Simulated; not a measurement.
# SrO (Fm-3m): Be_Sr, q = +1

How does the lattice of SrO (Fm-3m) respond to Be_Sr at charge +1, and which states lie at the filling edge? The model is a cell of 54 host atoms with 1 Sr taken out and 1 Be put in.

Method: plane-wave PAW DFT, r2SCAN and PBEsol; relaxation and single points of a defect supercell at fixed charge in a uniform background.

## (1) Set-up

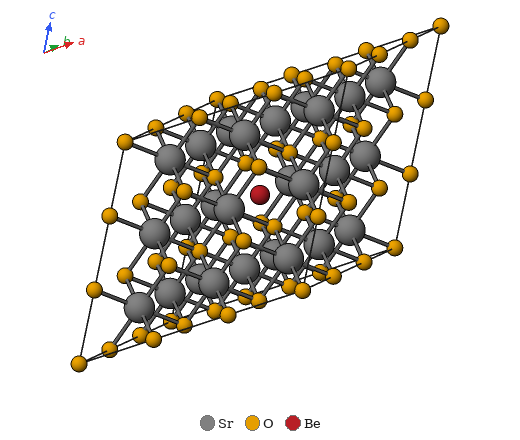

The cell as given, slightly off an axis (strontium grey, oxygen orange, beryllium red). Bonds to atoms that aren't drawn are left out. Some periodic images of atoms are drawn too.

The cell holds 54 atoms: 26 Sr, 27 O and 1 Be. Its edges and angles: a = 10.947 Å, b = 10.947 Å, c = 10.947 Å, α = 60.0°, β = 60.0°, γ = 60.0°. It derives from SrO (space group Fm-3m). Nearest the centre at fractional (0.500, 0.500, 0.500): Be27 at 0.00 Å, O30 at 2.58 Å, O36 at 2.58 Å, O52 at 2.58 Å, O48 at 2.58 Å, O46 at 2.58 Å, O34 at 2.58 Å, Sr11 at 3.65 Å. The cell carries charge +1.

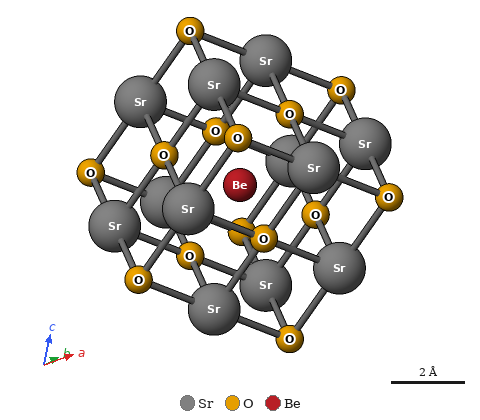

The atoms within 5 Å of the centre.

Structure file:

```xyz
54
Lattice="0.0000 7.7404 7.7404 7.7404 0.0000 7.7404 7.7404 7.7404 0.0000" Properties=species:S:1:pos:R:3 pbc="T T T"
Sr    2.5801    2.5801    2.5801
O     0.0000    0.0000    0.0000
Sr    5.1603    5.1603    2.5801
O     2.5801    2.5801    0.0000
Sr    7.7404    7.7404    2.5801
O     5.1603    5.1603    0.0000
Sr    5.1603    2.5801    5.1603
O     2.5801    0.0000    2.5801
Sr    7.7404    5.1603    5.1603
O     5.1603    2.5801    2.5801
Sr   10.3205    7.7404    5.1603
O     7.7404    5.1603    2.5801
Sr    7.7404    2.5801    7.7404
O     5.1603    0.0000    5.1603
Sr   10.3205    5.1603    7.7404
O     7.7404    2.5801    5.1603
Sr   12.9007    7.7404    7.7404
O    10.3205    5.1603    5.1603
Sr    2.5801    5.1603    5.1603
O     0.0000    2.5801    2.5801
Sr    5.1603    7.7404    5.1603
O     2.5801    5.1603    2.5801
Sr    7.7404   10.3205    5.1603
O     5.1603    7.7404    2.5801
Sr    5.1603    5.1603    7.7404
O     2.5801    2.5801    5.1603
Be    7.7404    7.7404    7.7404
O     5.1603    5.1603    5.1603
Sr   10.3205   10.3205    7.7404
O     7.7404    7.7404    5.1603
Sr    7.7404    5.1603   10.3205
O     5.1603    2.5801    7.7404
Sr   10.3205    7.7404   10.3205
O     7.7404    5.1603    7.7404
Sr   12.9007   10.3205   10.3205
O    10.3205    7.7404    7.7404
Sr    2.5801    7.7404    7.7404
O     0.0000    5.1603    5.1603
Sr    5.1603   10.3205    7.7404
O     2.5801    7.7404    5.1603
Sr    7.7404   12.9007    7.7404
O     5.1603   10.3205    5.1603
Sr    5.1603    7.7404   10.3205
O     2.5801    5.1603    7.7404
Sr    7.7404   10.3205   10.3205
O     5.1603    7.7404    7.7404
Sr   10.3205   12.9007   10.3205
O     7.7404   10.3205    7.7404
Sr    7.7404    7.7404   12.9007
O     5.1603    5.1603   10.3205
Sr   10.3205   10.3205   12.9007
O     7.7404    7.7404   10.3205
Sr   12.9007   12.9007   12.9007
O    10.3205   10.3205   10.3205
```

Known beforehand: the electronic dielectric constant, 3.86, and the static one, 21.43, computed on the host (DFPT, PBEsol, on the r2SCAN cell), and a cell off the functional's own equilibrium shifts the ionic part.

The cell's shortest repeat is 10.9 Å.

Spin is on, and the cell's moment is fixed at 1 μB.

## (2) Geometry, r2SCAN

Each atom starts 0.05 Å or so off its site in a random direction: a symmetric start keeps its symmetry, and would miss off-centre moves and Jahn–Teller distortions. Forces are taken at one point at (¼, ¼, ¼). The cell holds 1 electron fewer than the neutral one, with a uniform background that keeps it neutral on the whole. The electron count is odd, so at least one spin is unpaired; this run locks the moment at 1 μB.

The input, qp1_M1.relax/input.yaml:

```yaml
crystal:
  lattice:
    - [0.0, 2.58013597, 2.58013597]
    - [2.58013597, 0.0, 2.58013597]
    - [2.58013597, 2.58013597, 0.0]
  atoms:
    - { symbol: Sr, position: [0.5, 0.5, 0.5] }
    - { symbol: O, position: [0.0, 0.0, 0.0] }
  supercell: [3, 3, 3]
  defects: [{ substitution: { at: 26, symbol: Be } }]
total_charge: 1
basis:
  ecutwfc: 500
  xc_grid: 2
hamiltonian:
  xc: r2scan
  pseudopotentials: { kind: paw, paw: { folder: soft_1 } }
kpoints:
  mp_grid: { grid: [1, 1, 1], shift: [0.25, 0.25, 0.25] }
magnetization:
  spin_polarized: true
  initial_magnetization: 1
  spin_locking: { lock_magnetization: hard }
scf:
  occupations: { method: fixed }
  max_iter: 80
output:
  forces: true
  charged_corrections: { epsilon: 3.86, static_epsilon: 21.43 }
relax:
  f_tol: 0.02
  max_steps: 80
  random_displacement: { amplitude: 0.05, seed: 9897 }
checkpoint:
  write: "../qp1_M1.relax.run"
  compress: false
  write_wavefunctions: true
  write_every: 100000
```

On the command line:

```console
> dft run input.yaml --threads 4 --pin off --max-ram 15073MiB --backend cpu --events-out ev --progress --plain --runs-dir out
```

Numbers of over 12 decimals in the logs are rounded to 6 here.

The log of the run:

```text
[... repeated set-up lines and file paths are left out, and long positions are rounded to six places ...]
Warning: This run holds its total moment fixed (magnetization.spin_locking.lock_magnetization: hard) and mixes its density by anderson or broyden (scf.mixing.algorithm, typed or taken by auto). [...]
Engine: dft, aarch64-unknown-linux-gnu
Pseudopotentials: kind: paw
Pseudopotential: Sr, paw, valence charge 10, recommended cutoff 500 eV (meta_gga), soft_1/Sr.paw
Pseudopotential: O, paw, valence charge 6, recommended cutoff 500 eV (meta_gga), soft_1/O.paw
Pseudopotential: Be, paw, valence charge 2, recommended cutoff 500 eV (meta_gga), soft_1/Be.paw
Functional definition: r2SCAN
  parameter k0 = 0.174
  parameter k1 = 0.065
  parameter a1 = 4.9479
  exchange = r2scan_x(k0 = k0, k1 = k1, a1 = a1)
  correlation = r2scan_c
Crystal: 54 atoms, lattice volume = 927.516 Å³
Basis set: ecut = 500 eV, 23505 PW (Γ), exchange–correlation on 160×160×160 points (8 copies of the dense FFT grid, shifted against one another)
Bands: 266, of which v1, the nominal top of the filled ones, is band 212 counted from 1 (211 counted from 0)
Symmetry: 1 space group operations
k-points: 1
Non-local potential: Sr, projectors of the file, l = 0: 3, l = 1: 2, l = 2: 2
Non-local potential: O, projectors of the file, l = 0: 2, l = 1: 2, l = 2: 1
Non-local potential: Be, projectors of the file, l = 0: 2, l = 1: 2, l = 2: 1
PAW form: soft (Blöchl's): semilocal exchange-correlation on the pseudo side does not see the compensation charge
PAW frozen core: Sr, regenerated for the run's functional (the file was generated under x = pbe(κ = 0.804, μ = 0.219515), c = pbe(β = 0.066725))
PAW frozen core: O, regenerated for the run's functional (the file was generated under x = pbe(κ = 0.804, μ = 0.219515), c = pbe(β = 0.066725))
PAW frozen core: Be, regenerated for the run's functional (the file was generated under x = pbe(κ = 0.804, μ = 0.219515), c = pbe(β = 0.066725))
PAW one-centre angular grid: Sr, 302 points (default); XC on 160 Gauss nodes
PAW one-centre angular grid: O, 302 points (default); XC on 160 Gauss nodes
PAW one-centre angular grid: Be, 302 points (default); XC on 224 Gauss nodes
Initial density: superposition of atomic densities (chi_scale 0.1, normalization cell, long waves kept (reshape's long-wave potential 0.23 eV rms))
Starting moments: Σ|m| = 1 μB on 54 of 54 sites
Initial wavefunctions: pseudopotential atomic-orbital guess
Functional: x = r2scan, c = r2scan; τ floored in thin density (d = 2e-4 eV/Å³)
SCF iter   1: F=—  HF=-107975.905490 eV  |F-HF|=—  |Δ(HF+E_count)|=         —  Δρ=4.00e-2 (↑3.58e-2 ↓4.00e-2)  dr2=6.07e1  dr2_τ=5.49e-1  dr2_m=3.03e-1  M=1.000 μB ∫|m|=1.099 μB  β_m=1.20  ethr=3.10e-3  ⟨swp⟩=17.0  Hψ=3640  notcnv=0  defer=105
preconditioner: auto → Resta (q_TF=auto, 2.394 Å⁻¹)  ε∞=3.1  [insulator: Δε(μ)=0.103 eV  Ē_g=16.041 eV  n_scr=180 (ndim 8)  ℏωp=23.5 eV  f_vac=0.000  ε∞_Penn≈3.1]
spin=Collinear: Resta preconditioning applied to the charge; magnetization (m = ρ↑ − ρ↓) channel mixes plain (no charge-response kernel on spin).
SCF iter   2: F=—  HF=-107970.027847 eV  |F-HF|=—  |Δ(HF+E_count)|=    5.88e0  Δρ=1.72e-2 (↑1.70e-2 ↓1.72e-2)  dr2=1.69e1  dr2_τ=1.86e-1  dr2_m=2.73e-2  M=1.000 μB ∫|m|=1.213 μB  β_m=1.20  ethr=3.10e-3  ⟨swp⟩=4.0  Hψ=936  notcnv=0  defer=102  κ⁻¹=1.0e0(r=1)
SCF iter   3: F=—  HF=-107968.907202 eV  |F-HF|=—  |Δ(HF+E_count)|=    1.12e0  Δρ=1.44e-2 (↑1.07e-2 ↓1.44e-2)  dr2=7.91e0  dr2_τ=5.95e-2  dr2_m=2.04e-1  M=1.000 μB ∫|m|=1.312 μB  β_m=1.20  ethr=3.10e-3  ⟨swp⟩=4.0  Hψ=738  notcnv=0  defer=104  κ⁻¹=1.0e-1(r=2)
SCF iter   4: F=—  HF=-107969.107240 eV  |F-HF|=—  |Δ(HF+E_count)|=   2.00e-1  Δρ=1.30e-2 (↑7.30e-3 ↓1.30e-2)  dr2=3.34e0  dr2_τ=7.33e-2  dr2_m=3.20e-1  M=1.000 μB ∫|m|=1.408 μB  β_m=1.20  ethr=1.87e-3  ⟨swp⟩=4.0  Hψ=690  notcnv=0  defer=103  κ⁻¹=9.6e-2(r=3)
SCF iter   5: F=—  HF=-107969.394535 eV  |F-HF|=—  |Δ(HF+E_count)|=   2.87e-1  Δρ=1.13e-2 (↑4.80e-3 ↓1.13e-2)  dr2=2.49e0  dr2_τ=3.53e-2  dr2_m=1.91e-1  M=1.000 μB ∫|m|=1.452 μB  β_m=1.20  ethr=7.90e-4  ⟨swp⟩=3.5  Hψ=817  notcnv=0  defer=105  κ⁻¹=2.2e-2(r=4)
SCF iter   6: F=—  HF=-107969.391385 eV  |F-HF|=—  |Δ(HF+E_count)|=   3.15e-3  Δρ=7.72e-3 (↑3.70e-3 ↓7.72e-3)  dr2=8.86e-1  dr2_τ=1.88e-2  dr2_m=1.64e-1  M=1.000 μB ∫|m|=1.410 μB  β_m=1.20  ethr=5.88e-4  ⟨swp⟩=3.0  Hψ=704  notcnv=0  defer=105  κ⁻¹=1.7e-2(r=5)
SCF iter   7: F=—  HF=-107969.500450 eV  |F-HF|=—  |Δ(HF+E_count)|=   1.09e-1  Δρ=5.27e-3 (↑2.31e-3 ↓5.27e-3)  dr2=5.60e-1  dr2_τ=6.96e-3  dr2_m=5.35e-2  M=1.000 μB ∫|m|=1.362 μB  β_m=1.20  ethr=2.09e-4  ⟨swp⟩=3.0  Hψ=624  notcnv=0  defer=105  κ⁻¹=3.0e-3(r=6)
SCF iter   8: F=—  HF=-107969.506656 eV  |F-HF|=—  |Δ(HF+E_count)|=   6.21e-3  Δρ=3.21e-3 (↑1.73e-3 ↓3.21e-3)  dr2=2.38e-1  dr2_τ=2.73e-3  dr2_m=1.47e-2  M=1.000 μB ∫|m|=1.322 μB  β_m=1.20  ethr=1.32e-4  ⟨swp⟩=3.0  Hψ=581  notcnv=0  defer=105  κ⁻¹=2.0e-3(r=7)
SCF iter   9: F=—  HF=-107969.514434 eV  |F-HF|=—  |Δ(HF+E_count)|=   7.78e-3  Δρ=2.13e-3 (↑1.17e-3 ↓2.13e-3)  dr2=9.90e-2  dr2_τ=1.32e-3  dr2_m=6.78e-3  M=1.000 μB ∫|m|=1.309 μB  β_m=1.20  ethr=5.62e-5  ⟨swp⟩=3.0  Hψ=587  notcnv=0  defer=105  κ⁻¹=7.5e-4(r=8)
SCF iter  10: F=—  HF=-107969.518732 eV  |F-HF|=—  |Δ(HF+E_count)|=   4.30e-3  Δρ=9.92e-4 (↑6.62e-4 ↓9.92e-4)  dr2=1.88e-2  dr2_τ=2.99e-4  dr2_m=1.32e-3  M=1.000 μB ∫|m|=1.295 μB  β_m=1.20  ethr=2.34e-5  ⟨swp⟩=4.0  Hψ=603  notcnv=0  defer=105  κ⁻¹=1.3e-3(r=8)
SCF iter  11: F=—  HF=-107969.521761 eV  |F-HF|=—  |Δ(HF+E_count)|=   3.03e-3  Δρ=4.38e-4 (↑3.59e-4 ↓4.38e-4)  dr2=3.71e-3  dr2_τ=6.64e-5  dr2_m=2.00e-4  M=1.000 μB ∫|m|=1.292 μB  β_m=1.20  ethr=4.45e-6  ⟨swp⟩=3.5  Hψ=862  notcnv=0  defer=105  κ⁻¹=2.8e-4(r=8)
SCF iter  12: F=—  HF=-107969.524386 eV  |F-HF|=—  |Δ(HF+E_count)|=   2.62e-3  Δρ=3.32e-4 (↑2.08e-4 ↓3.32e-4)  dr2=1.66e-3  dr2_τ=2.64e-5  dr2_m=1.12e-4  M=1.000 μB ∫|m|=1.290 μB  β_m=1.20  ethr=8.77e-7  ⟨swp⟩=2.0  Hψ=745  notcnv=0  defer=105  κ⁻¹=2.0e-4(r=8)
SCF iter  13: F=—  HF=-107969.524668 eV  |F-HF|=—  |Δ(HF+E_count)|=   2.82e-4  Δρ=2.15e-4 (↑1.38e-4 ↓2.15e-4)  dr2=5.93e-4  dr2_τ=7.42e-6  dr2_m=2.58e-5  M=1.000 μB ∫|m|=1.288 μB  β_m=1.20  ethr=3.93e-7  ⟨swp⟩=2.5  Hψ=679  notcnv=0  defer=105  κ⁻¹=5.5e-5(r=8)
SCF iter  14: F=—  HF=-107969.524809 eV  |F-HF|=—  |Δ(HF+E_count)|=   1.41e-4  Δρ=1.77e-4 (↑1.07e-4 ↓1.77e-4)  dr2=3.65e-4  dr2_τ=4.48e-6  dr2_m=2.49e-5  M=1.000 μB ∫|m|=1.287 μB  β_m=1.20  ethr=1.40e-7  ⟨swp⟩=2.0  Hψ=695  notcnv=0  defer=105  κ⁻¹=2.8e-4(r=8)
[...]
relax step  12: F+E_penalty+E_count = -107973.93909953 eV  Δ(F+E_penalty+E_count) = -9.586e-4 eV  max|allowed force component| = 7.328e-3 eV/Å  Δτ_max = 0.0085 Å  (16 SCF iters, dr2 threshold 7.15e-7 eV, accepted)
iter 1 solved again at ethr=4.39e-12 eV; its pass at ethr=3.10e-3 eV (dr2=1.86e-8 eV) is discarded
SCF iter   1: F=—  HF=-107973.939100 eV  |F-HF|=—  |Δ(HF+E_count)|=         —  Δρ=1.13e-6 (↑3.76e-7 ↓1.13e-6)  dr2=1.87e-8  dr2_τ=2.79e-10  dr2_m=2.22e-9  M=1.000 μB ∫|m|=1.232 μB  β_m=1.20  ethr=4.39e-12  ⟨swp⟩=2.0  Hψ=1474  notcnv=0  defer=94
SCF iter   2: F=—  HF=-107973.939100 eV  |F-HF|=—  |Δ(HF+E_count)|=  2.33e-10  Δρ=1.68e-6 (↑4.09e-7 ↓1.68e-6)  dr2=3.09e-8  dr2_τ=8.99e-10  dr2_m=7.32e-9  M=1.000 μB ∫|m|=1.232 μB  β_m=1.20  ethr=4.39e-12  ⟨swp⟩=1.0  Hψ=1231  notcnv=0  κ⁻¹=1.0e0(r=1)
SCF iter   3: F=—  HF=-107973.939100 eV  |F-HF|=—  |Δ(HF+E_count)|=  9.31e-10  Δρ=9.15e-7 (↑2.60e-7 ↓9.15e-7)  dr2=1.28e-8  dr2_τ=1.98e-10  dr2_m=1.67e-9  M=1.000 μB ∫|m|=1.232 μB  β_m=1.20  ethr=4.39e-12  ⟨swp⟩=2.5  Hψ=966  notcnv=0  κ⁻¹=7.1e-3(r=2)
SCF iter   4: F=—  HF=-107973.939100 eV  |F-HF|=—  |Δ(HF+E_count)|=  5.82e-11  Δρ=6.62e-7 (↑2.15e-7 ↓6.62e-7)  dr2=6.32e-9  dr2_τ=9.74e-11  dr2_m=7.94e-10  M=1.000 μB ∫|m|=1.232 μB  β_m=1.20  ethr=3.02e-12  ⟨swp⟩=2.0  Hψ=904  notcnv=0  κ⁻¹=1.5e-3(r=3)
SCF iter   5: F=-107973.939100 eV  HF=-107973.939100 eV  |F-HF|=6.55e-10  |Δ(HF+E_count)|=  5.53e-10  Δρ=2.53e-7 (↑7.04e-8 ↓2.53e-7)  dr2=1.05e-9  dr2_τ=1.52e-11  dr2_m=1.31e-10  M=1.000 μB ∫|m|=1.232 μB  ethr=1.49e-12  ⟨swp⟩=2.0  Hψ=906  notcnv=0
SCF 13 converged in 5 iterations: F = -107973.939100 eV  dr2 = 1.05e-9
relax step  13: F+E_penalty+E_count = -107973.93909954 eV  Δ(F+E_penalty+E_count) = -1.153e-8 eV  max|allowed force component| = 7.442e-3 eV/Å  Δτ_max = 0.0000 Å  (5 SCF iters, accepted)
NSCF: frozen V_eff on 1 k-points
the band table was solved once a step of the walk had ended and its energy, with any forces and stress, was formed, with the checks that follow a solve (2852 applications of the Hamiltonian). They found nothing against the state; [...]
iter 1 solved again at ethr=1.00e-12 eV; its pass at ethr=3.10e-3 eV (dr2=1.22e-9 eV) is discarded
SCF iter   1: F=—  HF=-107973.939100 eV  |F-HF|=—  |Δ(HF+E_count)|=         —  Δρ=2.53e-7 (↑7.05e-8 ↓2.53e-7)  dr2=1.05e-9  dr2_τ=1.52e-11  dr2_m=1.30e-10  M=1.000 μB ∫|m|=1.232 μB  β_m=1.20  ethr=1.00e-12  ⟨swp⟩=2.0  Hψ=1899  notcnv=0
SCF iter   2: F=-107973.939100 eV  HF=-107973.939100 eV  |F-HF|=5.53e-10  |Δ(HF+E_count)|=  5.82e-11  Δρ=3.22e-7 (↑7.89e-8 ↓3.22e-7)  dr2=1.05e-9  dr2_τ=3.46e-11  dr2_m=2.81e-10  M=1.000 μB ∫|m|=1.232 μB  ethr=1.00e-12  ⟨swp⟩=2.0  Hψ=893  notcnv=0
SCF 14 converged in 2 iterations: F = -107973.939100 eV  dr2 = 1.05e-9
NSCF: frozen V_eff on 1 k-points
the band table was solved once a step of the walk had ended and its energy, with any forces and stress, was formed, with the checks that follow a solve (1897 applications of the Hamiltonian). They found nothing against the state; [...]
SCF converged after 2 iterations
Stability not checked: this state was not tested for a lower state beside it, because the mixer in use, unlike msr1, does not test its closes by its own steps (another_mixer; see scf.mixing.algorithm and scf.lower_state_search)
Magnetization: 1.0000 μB (212.0000 up, 211.0000 down)
Absolute magnetization: 1.2313 μB (∫|ρ↑−ρ↓|, with the PAW one-centre terms)
Spin contamination: 0.0037 ħ² per cell (⟨S²⟩ above its minimum at these occupations)
Per-site moments (μB) at R_I (Å): [(-0.000767318, 1.056522), (0.057151, 1.031846), (-0.000559638, 1.057294), [... 51 left out ...]
Free energy (F): -107973.939100 eV
Harris-Foulkes:  -107973.939100 eV  (|F-HF|=5.53e-10)
Internal energy: -107973.939100 eV  (E = F + TS)
E sigma→0 (E₀):  -107973.939100 eV
Fermi energy:    7.176069 (↑ 7.107067, ↓ 7.176069) eV
--- Per-component energies (eV) ---
  E_band       = -1983.813166
  E_kinetic    = 10713.509663
  E_local      = -24042.172046  (includes V_loc(G=0)·N_el)
  E_nonlocal   = 7442.920661
  E_hartree    = 6547.452511
  E_xc         = -6267.504553
  E_vxc        = -7278.676615  (∫ρ·V_xc dr)
  E_paw        = -75007.127209  (= ΣΔE_a)
  E_vpaw       = -2333.515622  (= ΣTr[D̂ρ^β])
  E_aug_tail   = 0.007253  (compensation charges beyond the density's cutoff)
  E_vtau       = 419.208421  (kinetic-family band-sum trace: ∫τ·v_τ [+ j·A + Jᵃ·Aᵃ] dr)
  E_ewald      = -27356.354001
  E_core_change = -4.671379  (= ΣΔE_core)
  E_smearing   = -0.000000  (= −TS)
  E_closure    = 0.000000  (closes the sum)
  E_deformation_potential = 18.148275  (in the stress; not in F)
  Σ components = -107973.939100   (vs F -107973.939100, Δ=0.00e0)
--- Forces (eV/Å), atoms counted from 1 ---
  atom   1  Sr     0.00476870     0.00064149     0.00379739
  atom   2  O     -0.00131924    -0.00231010    -0.00059192
  [... 6 atoms left out ...]
  atom   9  Sr    -0.00276967     0.00013566     0.00033768
  [... 1 atom left out ...]
  atom  11  Sr    -0.00128287     0.00273092    -0.00311493
  [... 3 atoms left out ...]
  atom  15  Sr    -0.00058209    -0.00106072     0.00448403
  [... 11 atoms left out ...]
  atom  27  Be    -0.00130642     0.00129784     0.00591795
  [... 2 atoms left out ...]
  atom  30  O     -0.00059735     0.00166088    -0.00024605
  [... 3 atoms left out ...]
  atom  34  O      0.00064441    -0.00087120     0.00077878
  [... 1 atom left out ...]
  atom  36  O      0.00428739     0.00203286    -0.00291098
  [... 9 atoms left out ...]
  atom  46  O     -0.00068770    -0.00159310    -0.00039068
  [... 1 atom left out ...]
  atom  48  O      0.00214795     0.00270768    -0.00018368
  [... 3 atoms left out ...]
  atom  52  O      0.00015195     0.00050616    -0.00149939
  [... 2 atoms left out ...]
  max |Σ_I F_I| component: 7.50e-3 eV/Å
--- Charged-cell corrections in eV (Makov–Payne, q = +1.000 e, ε = 21.430) ---
  F (periodic)     = -107973.939100  (uncorrected; the corrections below are reported, never added to it)
  E_corr1          = +0.099502  (monopole, q²α_M/2εL)
  F Makov-Payne    = -107973.839597  (F + E_corr1; no measured alignment; for a localised charge, not one spread in a band: unchecked)
  no potential alignment in this run, which stands beside a crystal: run the host's input off dft write-host-input, and read the two finished runs by dft place-levels (neither reads a slab, a wire or a sheet, whose cell leaves a vacuum)
--- Band table (eV) ---
  k-point 0 ↑: bands = ["-26.4077", "-26.3733", "-26.3617", "-26.2051", [... 258 left out ...] "15.2506", "15.2512", "15.3567", "15.3795"]
  k-point 0 ↓: bands = ["-26.4081", "-26.3737", "-26.3623", "-26.2067", [... 258 left out ...] "15.2582", "15.2632", "15.3613", "15.3902"]
--- Relaxed structure (13 steps of the walk, 13 accepted, 0 SCFs on fresh bases) ---
  F+E_penalty+E_count = -107973.93909954 eV   max|allowed force component| = 7.442e-3 eV/Å
  atoms:
    - { symbol: Sr, position: [0.170395, 0.165482, 0.164476] }
    - { symbol: O, position: [-0.015641, 0.005911, 0.005849] }
    [... 6 atoms left out ...]
    - { symbol: Sr, position: [0.171578, 0.501173, 0.500014] }
    [... 1 atom left out ...]
    - { symbol: Sr, position: [0.172739, 0.501781, 0.826007] }
    [... 3 atoms left out ...]
    - { symbol: Sr, position: [0.172883, 0.826729, 0.500765] }
    [... 11 atoms left out ...]
    - { symbol: Be, position: [0.624593, 0.458955, 0.458107] }
    [... 2 atoms left out ...]
    - { symbol: O, position: [0.314008, 0.320081, 0.682980] }
    [... 3 atoms left out ...]
    - { symbol: O, position: [0.314290, 0.683386, 0.319592] }
    [... 1 atom left out ...]
    - { symbol: O, position: [0.313893, 0.683752, 0.683333] }
    [... 9 atoms left out ...]
    - { symbol: O, position: [0.652648, 0.364438, 0.364150] }
    [... 1 atom left out ...]
    - { symbol: O, position: [0.652491, 0.364606, 0.618655] }
    [... 3 atoms left out ...]
    - { symbol: O, position: [0.652860, 0.619273, 0.363864] }
    [... 2 atoms left out ...]
```

Elapsed: 17 min, on 4 threads of Arm Neoverse V1, shared host; peak memory 3.8 GiB.

[end of part 1 of 2]

[Logs are printed without paths, hosts, clocks, repeated set-up lines and the standing remarks that a program may print on its own settings, such as how far it seeks lower states.]

[Hosts, paths, dates, database ids (printed as entryN), source tags and the programs' standing remarks are cut or masked in the printed files.]

[A defect's name tells the site on which it was built; relaxed atoms can leave that site.]

[For some hosts the program warned that the k-mesh of the response run may be too coarse for force constants and the static dielectric constant; such warnings are not shown here.]
